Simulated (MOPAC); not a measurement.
# C6H15N (triethylamine) at PM6-DH+

Aim: the adiabatic ionisation energy of C6H15N (triethylamine) at PM6-DH+, from 2 runs. 

The calculation is run with MOPAC 23.2.5.

10 further runs of the same task are left out: 1 that didn't finish, 9 set aside as unsound or not needed.

**Experimental background.**

CRC Handbook of Chemistry and Physics quotes, for the gas at 298.15 K: heat of formation -22.2 kcal/mol.

The results are compared with them further down.

## Step 1: The structure to begin with

The species is C6H15N (22 atoms), meant as a singlet with charge 0. As SMILES, `CCN(CC)CC`. All atoms were displaced at random from a relaxed shape. The run starts from this shape.

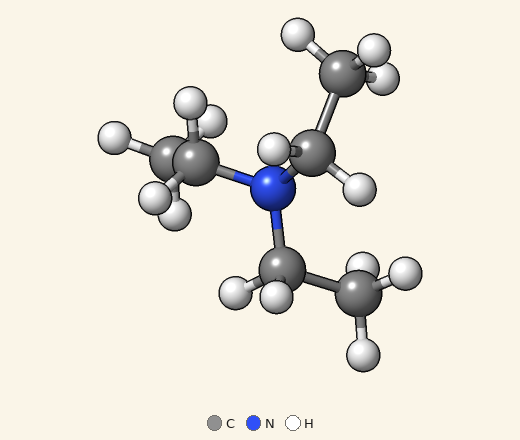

The structure, seen from a chosen angle (carbon grey, nitrogen blue, hydrogen white).

## Step 2: A geometry optimisation at PM6-DH+

c6h15n.mop reads:

```
PM6-DH+ DISP CYCLES=300 SINGLET EF MULLIK GNORM=0.05 BONDS THREADS=1 AUX(PRECISION=6)
optimise of C6H15N

C     -0.846807 1     2.260482 1     0.286193 1
C      0.242808 1     1.278714 1     0.726181 1
N      0.074496 1    -0.019832 1     0.137899 1
C      1.300080 1    -0.697516 1    -0.173390 1
C      1.901127 1    -0.228502 1    -1.494078 1
C     -0.894857 1    -0.852325 1     0.844721 1
C     -1.662844 1    -1.762082 1    -0.106762 1
H     -1.811697 1     1.908940 1     0.664309 1
H     -0.681436 1     3.232302 1     0.725130 1
H     -0.859510 1     2.321685 1    -0.789704 1
H      0.288787 1     1.231464 1     1.843572 1
H      1.213708 1     1.664894 1     0.396621 1
H      2.032836 1    -0.590965 1     0.650349 1
H      1.092605 1    -1.804583 1    -0.244489 1
H      2.814010 1    -0.790458 1    -1.697173 1
H      1.208065 1    -0.402921 1    -2.293964 1
H      2.156891 1     0.800505 1    -1.470166 1
H     -1.595888 1    -0.194429 1     1.347888 1
H     -0.408116 1    -1.457754 1     1.627311 1
H     -2.186756 1    -1.143677 1    -0.847354 1
H     -2.413847 1    -2.328245 1     0.446751 1
H     -1.018816 1    -2.446896 1    -0.621142 1
```

Launch:

```sh
$ mopac c6h15n.mop
```

c6h15n.out:

```text
MOPAC v23.2.5
PM6-DH+ CALCULATION RESULTS
[...]
 *  GNORM      - EXIT WHEN GRADIENT NORM DROPS BELOW 0.050
[...]
           Empirical Formula: C6 H15 N  =    22 atoms
      MOLECULAR POINT GROUP   :   C3
[...]
 CYCLE:     1 TIME:   0.008 TIME LEFT:  2.00D  GRAD.:   110.346 HEAT: -12.93743
[...]
 CYCLE:    85 TIME:   0.004 TIME LEFT:  2.00D  GRAD.:     0.044 HEAT: -20.69011
[...]
     SCF FIELD WAS ACHIEVED
[...]
                              SUM =        -20.69011 KCAL/MOL = FINAL HEAT OF FORMATION
          TOTAL ENERGY            =      -1118.93857 EV
          ELECTRONIC ENERGY       =      -5817.33804 EV
          CORE-CORE REPULSION     =       4698.39947 EV
          COSMO AREA              =        163.98 SQUARE ANGSTROMS
          COSMO VOLUME            =        162.22 CUBIC ANGSTROMS
          GRADIENT NORM           =          0.04406          =       0.00939 PER ATOM
          IONIZATION POTENTIAL    =          8.473325 EV
          HOMO LUMO ENERGIES (EV) =         -8.473  2.882
          NO. OF FILLED LEVELS    =         22
          MOLECULAR WEIGHT        =        101.1912         POINT GROUP:  C3
[...]
              NET ATOMIC CHARGES AND DIPOLE CONTRIBUTIONS
  ATOM NO.   TYPE          CHARGE      No. of ELECS.   s-Pop       p-Pop
    1          C          -0.471018        4.4710     1.08493     3.38608
    2          C          -0.097006        4.0970     1.08688     3.01012
    3          N          -0.346622        5.3466     1.64210     3.70453
    4          C          -0.096988        4.0970     1.08687     3.01012
    5          C          -0.470980        4.4710     1.08494     3.38604
    6          C          -0.096915        4.0969     1.08687     3.01005
    7          C          -0.471211        4.4712     1.08494     3.38627
    8          H           0.146763        0.8532     0.85324
    9          H           0.142246        0.8578     0.85775
   10          H           0.165486        0.8345     0.83451
   11          H           0.099553        0.9004     0.90045
   12          H           0.129490        0.8705     0.87051
[...]
 DIPOLE           X         Y         Z       TOTAL
 POINT-CHG.     0.211    -0.090     0.450     0.506
 HYBRID         0.299    -0.127     0.635     0.713
 SUM            0.510    -0.218     1.085     1.219
[...]
 * JOB ENDED NORMALLY *
[...]
```

Wall time 0.63 s (1 thread of AMD EPYC 7R43 (Zen 3), shared host).

Steps, from the record of the run:

```csv
step,energy from the first frame kept (eV),largest force (eV/Å)
0,0.0000,2.4249
4,-0.2875,1.0795
8,-0.3204,0.1369
12,-0.3228,0.0838
16,-0.3237,0.0454
20,-0.3244,0.0392
24,-0.3253,0.0256
28,-0.3263,0.0422
32,-0.3288,0.0602
36,-0.3328,0.0562
40,-0.3352,0.0303
44,-0.3357,0.0140
48,-0.3360,0.0110
52,-0.3361,0.0046
56,-0.3361,0.0035
60,-0.3361,0.0042
64,-0.3361,0.0107
68,-0.3361,0.0127
72,-0.3362,0.0020
76,-0.3362,0.0022
80,-0.3362,0.0022
84,-0.3362,0.0007
```

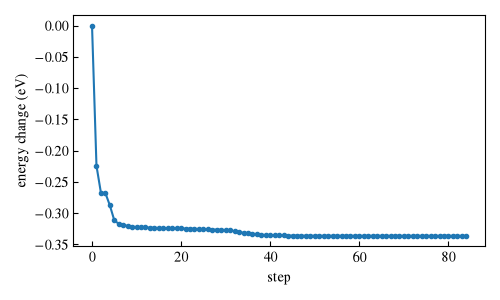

Energy along the run.

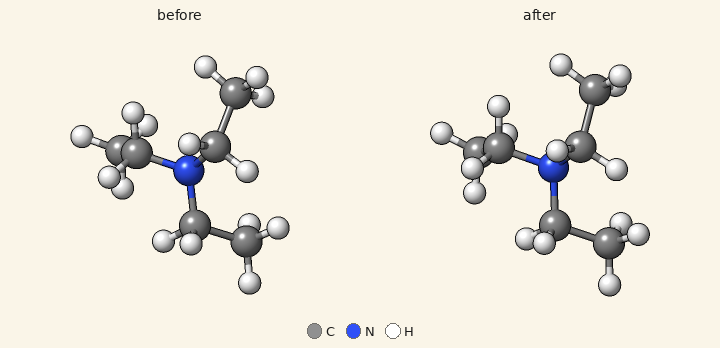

Before and after, at one scale.

After the run. Some bond lengths: C1–C2 1.530 Å, C2–N3 1.501 Å, N3–C4 1.501 Å, C4–C5 1.530 Å, N3–C6 1.501 Å, C6–C7 1.530 Å, C1–H8 1.096 Å, C1–H9 1.094 Å, C1–H10 1.099 Å, C2–H11 1.111 Å, C2–H12 1.114 Å, C4–H13 1.111 Å, C4–H14 1.114 Å, C5–H15 1.094 Å, C5–H16 1.099 Å, C5–H17 1.096 Å. Some angles: C1–C2–N3 109.8°, C2–N3–C4 111.2°, C2–N3–C6 111.2°, C4–N3–C6 111.3°, N3–C4–C5 109.8°, N3–C6–C7 109.8°, C1–C2–H11 110.3°, C1–C2–H12 108.9°, N3–C2–H11 112.9°, N3–C2–H12 108.3°.

## Step 3: The doublet cation: a geometry optimisation at PM6-DH+

run.mop reads:

```
uhf gnorm=0.05 doublet cycles=300 disp charge=1 pm6-dh+ aux(precision=6) t=10m threads=1
optimise of C6H15N

C     -0.873664 1     2.283922 1     0.414774 1
C      0.297813 1     1.327103 1     0.643248 1
N      0.002239 1     0.000225 1     0.006744 1
C      1.261607 1    -0.780995 1    -0.231454 1
C      2.005291 1    -0.208476 1    -1.439506 1
C     -0.980853 1    -0.787182 1     0.823185 1
C     -1.634215 1    -1.862714 1    -0.046409 1
H     -1.773090 1     1.968359 1     0.955318 1
H     -0.622782 1     3.298725 1     0.736782 1
H     -1.140953 1     2.320480 1    -0.650637 1
H      0.522062 1     1.245471 1     1.728409 1
H      1.209036 1     1.750583 1     0.163114 1
H      1.929838 1    -0.804853 1     0.655916 1
H      0.983314 1    -1.837654 1    -0.446036 1
H      2.844263 1    -0.849046 1    -1.726145 1
H      1.331436 1    -0.122527 1    -2.303432 1
H      2.396246 1     0.796097 1    -1.242569 1
H     -1.768852 1    -0.090279 1     1.188750 1
H     -0.523309 1    -1.247257 1     1.725137 1
H     -2.026744 1    -1.424151 1    -0.974598 1
H     -2.464382 1    -2.343977 1     0.478666 1
H     -0.921789 1    -2.641277 1    -0.341332 1
```

Launch:

```sh
$ mopac run.mop
```

run.out:

```text
MOPAC v23.2.5
PM6-DH+ CALCULATION RESULTS
[...]
 *  GNORM      - EXIT WHEN GRADIENT NORM DROPS BELOW 0.050
[...]
           Empirical Formula: C6 H15 N  =    22 atoms
      MOLECULAR POINT GROUP   :   C3
[...]
 CYCLE:     1 TIME:   0.023 TIME LEFT: 10.00M  GRAD.:   135.994 HEAT:  157.3680
[...]
 CYCLE:   165 TIME:   0.012 TIME LEFT:  9.97M  GRAD.:     0.063 HEAT:  138.5086
[...]
     SCF FIELD WAS ACHIEVED
[...]
                              SUM =        138.50862 KCAL/MOL = FINAL HEAT OF FORMATION
          TOTAL ENERGY            =      -1111.99994 EV
          ELECTRONIC ENERGY       =      -5871.63420 EV
          CORE-CORE REPULSION     =       4759.63426 EV
          COSMO AREA              =        159.55 SQUARE ANGSTROMS
          COSMO VOLUME            =        164.07 CUBIC ANGSTROMS
          GRADIENT NORM           =          0.06329          =       0.01349 PER ATOM
          IONIZATION POTENTIAL    =         15.858098 EV
          ALPHA SOMO LUMO (EV)    =        -15.858 -4.296
          BETA  SOMO LUMO (EV)    =        -16.589 -5.914
          NO. OF ALPHA ELECTRONS  =         22
          NO. OF BETA  ELECTRONS  =         21
          MOLECULAR WEIGHT        =        101.1912         POINT GROUP:  C1
[...]
              NET ATOMIC CHARGES AND DIPOLE CONTRIBUTIONS
  ATOM NO.   TYPE          CHARGE      No. of ELECS.   s-Pop       p-Pop
    1          C          -0.470883        4.4709     1.08642     3.38447
    2          C          -0.188161        4.1882     1.10561     3.08255
    3          N           0.144327        4.8557     1.48827     3.36740
    4          C          -0.188689        4.1887     1.10564     3.08305
    5          C          -0.471410        4.4714     1.08633     3.38508
    6          C          -0.188714        4.1887     1.10575     3.08296
    7          C          -0.470774        4.4708     1.08644     3.38434
    8          H           0.177980        0.8220     0.82202
    9          H           0.199151        0.8008     0.80085
   10          H           0.180457        0.8195     0.81954
   11          H           0.196960        0.8030     0.80304
   12          H           0.189865        0.8101     0.81013
[...]
 DIPOLE           X         Y         Z       TOTAL
 POINT-CHG.     0.577    -0.255     1.202     1.357
 HYBRID         0.069    -0.030     0.142     0.161
 SUM            0.646    -0.285     1.344     1.518
[...]
                    (S**2)  =    0.765540
[...]
 * JOB ENDED NORMALLY *
[...]
```

Wall time 2.3 s (1 thread of AMD EPYC 7R43 (Zen 3), shared host).

The path in brief:

```csv
step,energy from the first frame kept (eV),largest force (eV/Å)
0,0.0000,4.7818
7,-0.6338,0.7438
14,-0.7171,0.2055
21,-0.7690,0.1364
28,-0.7749,0.0391
35,-0.7827,0.1035
42,-0.7924,0.0585
49,-0.8004,0.0570
56,-0.8023,0.0316
63,-0.8090,0.0932
70,-0.8143,0.0458
77,-0.8157,0.0117
84,-0.8159,0.0102
91,-0.8171,0.0210
98,-0.8172,0.0352
105,-0.8175,0.0112
112,-0.8176,0.0156
119,-0.8176,0.0047
126,-0.8177,0.0086
133,-0.8178,0.0035
140,-0.8178,0.0015
147,-0.8178,0.0114
154,-0.8178,0.0011
161,-0.8178,0.0011
164,-0.8178,0.0012
```

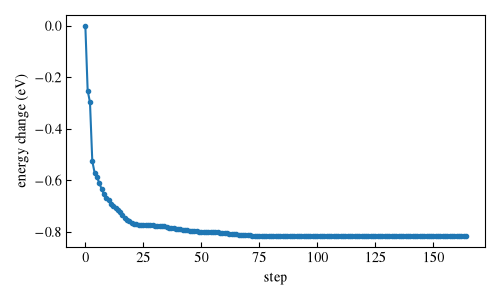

Energy along the run.

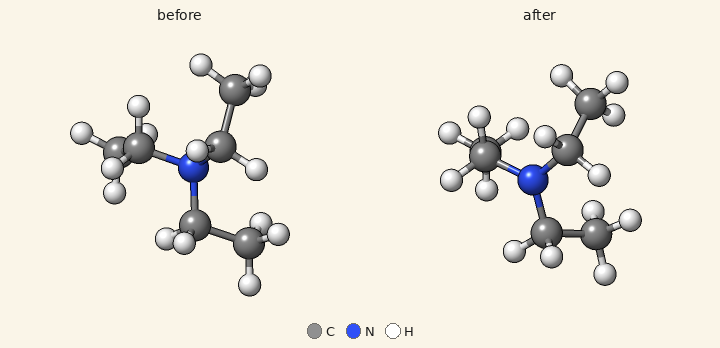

Before and after, at one scale.

After the run. Some bond lengths: C1–C2 1.524 Å, C2–N3 1.471 Å, N3–C4 1.471 Å, C4–C5 1.524 Å, N3–C6 1.471 Å, C6–C7 1.524 Å, C1–H8 1.099 Å, C1–H9 1.106 Å, C1–H10 1.100 Å, C2–H11 1.125 Å, C2–H12 1.121 Å, C4–H13 1.126 Å, C4–H14 1.121 Å, C5–H15 1.106 Å, C5–H16 1.100 Å, C5–H17 1.099 Å. Some angles: C1–C2–N3 111.4°, C2–N3–C4 120.1°, C2–N3–C6 120.0°, C4–N3–C6 119.9°, N3–C4–C5 111.6°, N3–C6–C7 111.4°, C1–C2–H11 110.1°, C1–C2–H12 110.0°, N3–C2–H11 108.7°, N3–C2–H12 110.6°.

## Step 4: Summary of results

At PM6-DH+:

| quantity | value |
| --- | --- |
| run 1, PM6-DH+: total energy at the end | -41.12023 Eh |
| run 1, PM6-DH+: dipole moment | 1.22 D |
| run 1, PM6-DH+: HOMO energy | -8.47 eV |
| run 1, PM6-DH+: LUMO energy | 2.88 eV |
| run 1, PM6-DH+: HOMO–LUMO gap | 11.36 eV |
| run 1, PM6-DH+: dispersion energy | -7.44 kJ/mol |
| run 1, PM6-DH+: heat of formation | -20.7 kcal/mol |
| doublet cation: total energy at the end | -40.86524 Eh |
| doublet cation: HOMO energy (over α and β) | -15.86 eV |
| doublet cation: LUMO energy (over α and β) | -5.91 eV |
| doublet cation: dispersion energy | -8.77 kJ/mol |
| doublet cation: heat of formation | 138.5 kcal/mol |
| doublet cation: ⟨S²⟩ | 0.766 |
| adiabatic ionisation energy (to the doublet cation, no zero-point term) | 6.904 eV |

What this shows: The adiabatic ionisation energy (to the doublet cation, no zero-point term) is 6.90 eV (159 kcal/mol). The optimisation (run 1, PM6-DH+) took 84 steps and changed the energy by -0.336 eV. Mulliken charges (run 1, PM6-DH+) run from -0.60 on C7 to +0.21 on H20. The measured heat of formation at 298 K is -22.2 kcal/mol (CRC Handbook of Chemistry and Physics); the method is off by +1.5 kcal/mol. The optimisation (doublet cation) took 164 steps and changed the energy by -0.818 eV.
